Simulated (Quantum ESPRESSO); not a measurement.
## Run report: LiYHg, relaxation of cell and atoms (part 1 of 2)

LiYHg (P-6m2, 3 atoms in the cell), computed with Kohn-Sham DFT of a periodic cell, revPBE, PseudoDojo 0.4.1 SR PBE standard, no spin polarisation (Quantum ESPRESSO 7.5).

The structure was made by swapping elements on the sites of another compound; it need not be a known phase.

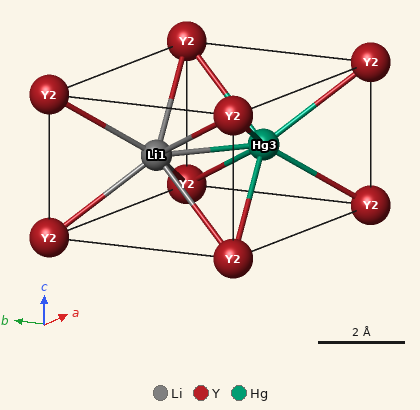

Figure 1. The structure as given in the input (ball-and-stick view of the cell of the calculation, seen at an oblique angle; atoms are numbered from 1 in the order of the input). An atom can appear more than once, as a periodic image.

## The input
```
&CONTROL
  calculation = 'vc-relax'
  prefix = 'pwscf'
  outdir = './tmp'
  pseudo_dir = './pseudo'
  tprnfor = .true.
  tstress = .true.
  disk_io = 'low'
  nstep = 40
  forc_conv_thr = 0.0004
  etot_conv_thr = 1d-05
/
&SYSTEM
  ibrav = 0
  nat = 3
  ntyp = 3
  ecutwfc = 74
  nbnd = 25
  input_dft = 'revpbe'
  occupations = 'smearing'
  smearing = 'fd'
  degauss = 0.00999582
/
&ELECTRONS
  conv_thr = 6d-10
  electron_maxstep = 120
  mixing_beta = 0.5
/
&IONS
  ion_dynamics = 'bfgs'
/
&CELL
  cell_dynamics = 'bfgs'
  press = 0
  press_conv_thr = 0.3
/
ATOMIC_SPECIES
Li     6.9400 Li.upf
Y     88.9058 Y.upf
Hg   200.5920 Hg.upf
CELL_PARAMETERS angstrom
   4.4630714500    0.0000000000    0.0000000000
  -2.2315357300    3.8651332600    0.0000000000
   0.0000000000    0.0000000000    3.6421121300
ATOMIC_POSITIONS crystal
Li     0.3333333300    0.6666666700    0.5000000000
Y      0.0000000000    0.0000000000    0.0000000000
Hg     0.6666666700    0.3333333300    0.5000000000
K_POINTS automatic
5 5 5 0 0 0
```

Command:
```bash
OMP_NUM_THREADS=1 pw.x -in pw.in > pw.out
```

## Log
```
This program is part of the open-source Quantum ESPRESSO suite
     for quantum simulation of materials; please cite
         "P. Giannozzi et al., J. Phys.:Condens. Matter 21 395502 (2009);
         "P. Giannozzi et al., J. Phys.:Condens. Matter 29 465901 (2017);
         "P. Giannozzi et al., J. Chem. Phys. 152 154105 (2020);
          URL
     in publications or presentations arising from this work. More details at

     IMPORTANT: XC functional enforced from input :
     Exchange-correlation= REVPBE
                           (   1   4   4   4   0   0   0)
     Any further DFT definition will be discarded
     Please, verify this is what you really want

     Message from routine setup:
     using ibrav=0 with symmetry is DISCOURAGED, use correct ibrav instead

     G-vector sticks info
     --------------------
     sticks:   dense  smooth     PW     G-vecs:    dense   smooth      PW
     Sum        1453    1453    421                36313    36313    5577

     Using Slab Decomposition

     bravais-lattice index     =            0
     lattice parameter (alat)  =       8.4340  a.u.
     unit-cell volume          =     423.9828 (a.u.)^3
     number of atoms/cell      =            3
     number of atomic types    =            3
     number of electrons       =        34.00
     number of Kohn-Sham states=           25
     kinetic-energy cutoff     =      74.0000  Ry
     charge density cutoff     =     296.0000  Ry
     scf convergence threshold =      6.0E-10
     mixing beta               =       0.5000
     number of iterations used =            8  plain     mixing
     energy convergence thresh.=      1.0E-05
     force convergence thresh. =      4.0E-04
     press convergence thresh. =      3.0E-01
     Exchange-correlation= REVPBE
                           (   1   4   4   4   0   0   0)
     nstep                     =           40

     celldm(1)=   8.433983  celldm(2)=   0.000000  celldm(3)=   0.000000
     celldm(4)=   0.000000  celldm(5)=   0.000000  celldm(6)=   0.000000

     crystal axes: (cart. coord. in units of alat)
               a(1) = (   1.000000   0.000000   0.000000 )
               a(2) = (  -0.500000   0.866025   0.000000 )
               a(3) = (   0.000000   0.000000   0.816055 )

     reciprocal axes: (cart. coord. in units 2 pi/alat)
               b(1) = (  1.000000  0.577350 -0.000000 )
               b(2) = (  0.000000  1.154701  0.000000 )
               b(3) = (  0.000000 -0.000000  1.225407 )

     PseudoPot. # 1 for Li read from file:
     Li.upf
     Pseudo is Norm-conserving, Zval =  3.0
     Generated using ONCVPSP code by D. R. Hamann
     Using radial grid of 1944 points,  4 beta functions with:
                l(1) =   0
                l(2) =   0
                l(3) =   1
                l(4) =   1

     PseudoPot. # 2 for Y  read from file:
     Y.upf
     Pseudo is Norm-conserving + core correction, Zval = 11.0
     Generated using ONCVPSP code by D. R. Hamann
     Using radial grid of 1766 points,  6 beta functions with:
                l(1) =   0
                l(2) =   0
                l(3) =   1
                l(4) =   1
                l(5) =   2
                l(6) =   2

     PseudoPot. # 3 for Hg read from file:
     Hg.upf
     Pseudo is Norm-conserving + core correction, Zval = 20.0
     Generated using ONCVPSP code by D. R. Hamann
     Using radial grid of 1262 points,  7 beta functions with:
                l(1) =   0
                l(2) =   0
                l(3) =   1
                l(4) =   1
                l(5) =   2
                l(6) =   2
                l(7) =   3

     atomic species   valence    mass     pseudopotential
     Li                3.00     6.94000     Li( 1.00)
     Y                11.00    88.90580     Y ( 1.00)
     Hg               20.00   200.59200     Hg( 1.00)

     12 Sym. Ops. (no inversion) found

   Cartesian axes

     site n.     atom                  positions (alat units)
         1        Li     tau(   1) = (  -0.0000000   0.5773503   0.4080275  )
         2        Y      tau(   2) = (   0.0000000   0.0000000   0.0000000  )
         3        Hg     tau(   3) = (   0.5000000   0.2886751   0.4080275  )

     number of k points=    15  Fermi-Dirac smearing, width (Ry)=  0.0100
                       cart. coord. in units 2pi/alat
        k(    1) = (   0.0000000   0.0000000   0.0000000), wk =   0.0160000
        k(    2) = (   0.0000000   0.0000000   0.2450815), wk =   0.0320000
        k(    3) = (   0.0000000   0.0000000   0.4901630), wk =   0.0320000
        k(    4) = (   0.0000000   0.2309401   0.0000000), wk =   0.0960000
        k(    5) = (   0.0000000   0.2309401   0.2450815), wk =   0.1920000
        k(    6) = (   0.0000000   0.2309401   0.4901630), wk =   0.1920000
        k(    7) = (   0.0000000   0.4618802   0.0000000), wk =   0.0960000
        k(    8) = (   0.0000000   0.4618802   0.2450815), wk =   0.1920000
        k(    9) = (   0.0000000   0.4618802   0.4901630), wk =   0.1920000
        k(   10) = (   0.2000000   0.3464102   0.0000000), wk =   0.0960000
        k(   11) = (   0.2000000   0.3464102   0.2450815), wk =   0.1920000
        k(   12) = (   0.2000000   0.3464102   0.4901630), wk =   0.1920000
        k(   13) = (   0.2000000   0.5773503   0.0000000), wk =   0.0960000
        k(   14) = (   0.2000000   0.5773503   0.2450815), wk =   0.1920000
        k(   15) = (   0.2000000   0.5773503   0.4901630), wk =   0.1920000

     Dense  grid:    36313 G-vectors     FFT dimensions: (  48,  48,  40)

     Initial potential from superposition of free atoms

     starting charge      33.9909, renormalised to      34.0000
     Starting wfcs are   22 randomized atomic wfcs +    3 random wfcs

     Self-consistent Calculation

     iteration #  1     ecut=    74.00 Ry     beta= 0.50
     Davidson diagonalization with overlap
     ethr =  1.00E-02,  avg # of iterations =  4.2

     Threshold (ethr) on eigenvalues was too large:
     Diagonalizing with lowered threshold

     Davidson diagonalization with overlap
     ethr =  4.18E-04,  avg # of iterations =  1.4

     total energy              =    -429.37645039 Ry
     estimated scf accuracy    <       0.14676048 Ry

     iteration #  2     ecut=    74.00 Ry     beta= 0.50
     Davidson diagonalization with overlap
     ethr =  4.32E-04,  avg # of iterations =  2.0

     total energy              =    -429.41634966 Ry
     estimated scf accuracy    <       0.03159518 Ry

     iteration #  3     ecut=    74.00 Ry     beta= 0.50
     Davidson diagonalization with overlap
     ethr =  9.29E-05,  avg # of iterations =  2.0

     total energy              =    -429.42281052 Ry
     estimated scf accuracy    <       0.00104202 Ry

     iteration #  4     ecut=    74.00 Ry     beta= 0.50
     Davidson diagonalization with overlap
     ethr =  3.06E-06,  avg # of iterations =  4.5

     total energy              =    -429.42290076 Ry
     estimated scf accuracy    <       0.00015614 Ry

     iteration #  5     ecut=    74.00 Ry     beta= 0.50
     Davidson diagonalization with overlap
     ethr =  4.59E-07,  avg # of iterations =  1.9

     total energy              =    -429.42291253 Ry
     estimated scf accuracy    <       0.00000419 Ry

     iteration #  6     ecut=    74.00 Ry     beta= 0.50
     Davidson diagonalization with overlap
     ethr =  1.23E-08,  avg # of iterations =  2.0

     total energy              =    -429.42291310 Ry
     estimated scf accuracy    <       0.00000039 Ry

     iteration #  7     ecut=    74.00 Ry     beta= 0.50
     Davidson diagonalization with overlap
     ethr =  1.15E-09,  avg # of iterations =  2.2

     total energy              =    -429.42291317 Ry
     estimated scf accuracy    <       0.00000002 Ry

     iteration #  8     ecut=    74.00 Ry     beta= 0.50
     Davidson diagonalization with overlap
     ethr =  5.07E-11,  avg # of iterations =  2.3

     total energy              =    -429.42291317 Ry
     estimated scf accuracy    <          1.4E-09 Ry

     iteration #  9     ecut=    74.00 Ry     beta= 0.50
     Davidson diagonalization with overlap
     ethr =  4.19E-12,  avg # of iterations =  2.1

     End of self-consistent calculation

          k = 0.0000 0.0000 0.0000 (  4519 PWs)   bands (ev):

  -104.0908 -52.3983 -52.3983 -52.3708 -34.1165 -31.3782 -11.3723 -11.3723
   -11.1938   3.9485   4.1085   4.1085   4.3346   4.3799   4.3799  11.4550
    11.4550  11.9692  15.0058  15.0058  15.8407  15.8640  17.1028  17.1028
    19.3701

          k = 0.0000 0.0000 0.2451 (  4549 PWs)   bands (ev):

  -104.0908 -52.3983 -52.3983 -52.3718 -34.1161 -31.3720 -11.3625 -11.3625
   -11.2902   4.0642   4.0642   4.1299   4.2973   4.2973   4.8844  11.5575
    11.9289  11.9289  14.0507  14.0507  14.4769  17.0018  17.9886  17.9886
    19.0532

          k = 0.0000 0.0000 0.4902 (  4597 PWs)   bands (ev):

  -104.0908 -52.3982 -52.3982 -52.3735 -34.1155 -31.3621 -11.4417 -11.3465
   -11.3465   4.0177   4.0177   4.1452   4.1452   4.3725   6.4738   9.2213
    12.7773  12.7773  13.5634  13.5634  16.1106  16.2839  16.2839  17.0079
    19.8980

          k = 0.0000 0.2309 0.0000 (  4568 PWs)   bands (ev):

  -104.0908 -52.3984 -52.3984 -52.3708 -34.1162 -31.3774 -11.3914 -11.3761
   -11.1933   3.9671   4.0696   4.1640   4.3675   4.3779   4.7553  10.5366
    11.6917  11.9535  14.0878  15.0348  15.4272  15.8555  17.3573  17.4973
    20.5558

          k = 0.0000 0.2309 0.2451 (  4575 PWs)   bands (ev):

  -104.0908 -52.3983 -52.3983 -52.3718 -34.1159 -31.3713 -11.3805 -11.3666
   -11.2882   4.0615   4.1278   4.1783   4.2605   4.3013   5.2464  10.8280
    11.8347  11.9081  13.2420  14.0311  15.5466  16.5176  17.1573  18.3652
    19.2137

          k = 0.0000 0.2309 0.4902 (  4548 PWs)   bands (ev):

  -104.0908 -52.3982 -52.3982 -52.3735 -34.1153 -31.3614 -11.4378 -11.3626
   -11.3512   4.0565   4.0948   4.1108   4.1720   4.4151   6.6567   9.6047
    11.8345  11.9959  12.9819  13.9515  15.8968  16.7047  17.2547  18.0193
    19.1845

          k = 0.0000 0.4619 0.0000 (  4570 PWs)   bands (ev):

  -104.0908 -52.3985 -52.3984 -52.3708 -34.1158 -31.3762 -11.4222 -11.3823
   -11.1924   3.9658   4.0862   4.2565   4.3476   4.3727   5.6469   9.0279
    11.9178  12.2030  13.5662  14.5589  14.5794  15.0812  18.9069  19.3583
    20.6188

          k = 0.0000 0.4619 0.2451 (  4567 PWs)   bands (ev):

  -104.0908 -52.3985 -52.3983 -52.3718 -34.1155 -31.3702 -11.4094 -11.3734
   -11.2851   4.0525   4.2347   4.2351   4.2591   4.3073   5.9865   9.4555
    11.7493  12.1409  12.7435  14.3838  14.8921  16.2514  16.7832  18.9765
    20.3732

          k = 0.0000 0.4619 0.4902 (  4555 PWs)   bands (ev):

  -104.0908 -52.3983 -52.3982 -52.3735 -34.1150 -31.3604 -11.4314 -11.3884
   -11.3589   4.0465   4.1417   4.1831   4.2616   4.4995   6.9290  10.2508
    11.1316  11.1542  12.1445  14.6416  15.5283  16.0972  17.9254  18.0442
    19.8112

          k = 0.2000 0.3464 0.0000 (  4551 PWs)   bands (ev):

  -104.0908 -52.3985 -52.3984 -52.3708 -34.1159 -31.3765 -11.4114 -11.3860
   -11.1926   3.9985   4.0771   4.2076   4.3299   4.3953   5.4238   9.6020
    11.0924  12.5882  13.7207  14.6171  14.9184  15.0251  18.7650  19.2389
    20.8381

          k = 0.2000 0.3464 0.2451 (  4569 PWs)   bands (ev):

  -104.0908 -52.3984 -52.3983 -52.3718 -34.1156 -31.3704 -11.3993 -11.3768
   -11.2857   4.1078   4.1478   4.2344   4.2725   4.2950   5.8021   9.9711
    11.2103  12.1351  13.2445  14.0338  15.0026  16.3362  17.1989  19.3180
    20.1806

          k = 0.2000 0.3464 0.4902 (  4560 PWs)   bands (ev):

  -104.0908 -52.3983 -52.3982 -52.3735 -34.1151 -31.3606 -11.4326 -11.3797
   -11.3613   4.0648   4.1597   4.1637   4.2143   4.4736   6.8676  10.2633
    10.7723  11.6570  12.2415  14.5727  15.8960  15.9787  17.9452  18.1385
    19.0161

          k = 0.2000 0.5774 0.0000 (  4572 PWs)   bands (ev):

  -104.0908 -52.3985 -52.3984 -52.3708 -34.1157 -31.3759 -11.4212 -11.3948
   -11.1921   4.0122   4.1073   4.2215   4.3043   4.4077   6.0189   8.9181
    10.6454  13.0929  13.6527  14.3549  14.4810  14.7589  19.7529  20.3266
    20.6291

          k = 0.2000 0.5774 0.2451 (  4551 PWs)   bands (ev):

  -104.0908 -52.3985 -52.3984 -52.3718 -34.1154 -31.3698 -11.4083 -11.3856
   -11.2842   4.1202   4.2034   4.2539   4.2778   4.2899   6.2484   9.4614
    10.7024  12.5805  12.8334  14.1491  14.8841  15.9337  17.5632  19.3080
    20.7254

          k = 0.2000 0.5774 0.4902 (  4543 PWs)   bands (ev):

  -104.0908 -52.3983 -52.3982 -52.3735 -34.1149 -31.3601 -11.4293 -11.3882
   -11.3696   4.0713   4.1663   4.2120   4.2805   4.5020   6.9836  10.2054
    10.9534  11.3714  11.9308  14.9404  15.3472  16.0043  17.0847  18.1192
    19.3284

     the Fermi energy is    11.6980 ev

!    total energy              =    -429.42291317 Ry
     estimated scf accuracy    <          4.1E-11 Ry
     smearing contrib. (-TS)   =      -0.01182598 Ry
     internal energy E=F+TS    =    -429.41108720 Ry

     The total energy is F=E-TS. E is the sum of the following terms:
     one-electron contribution =    -212.03703842 Ry
     hartree contribution      =     112.59714158 Ry
     xc contribution           =     -74.73456566 Ry
     ewald contribution        =    -255.23662470 Ry

     convergence has been achieved in   9 iterations

     Forces acting on atoms (cartesian axes, Ry/au):
```

Run time: the revPBE cell relaxation behind this (3 atoms in its input) needed 2.2 min on one thread of AMD EPYC 9R14 (Zen 4). The host was shared with other jobs.
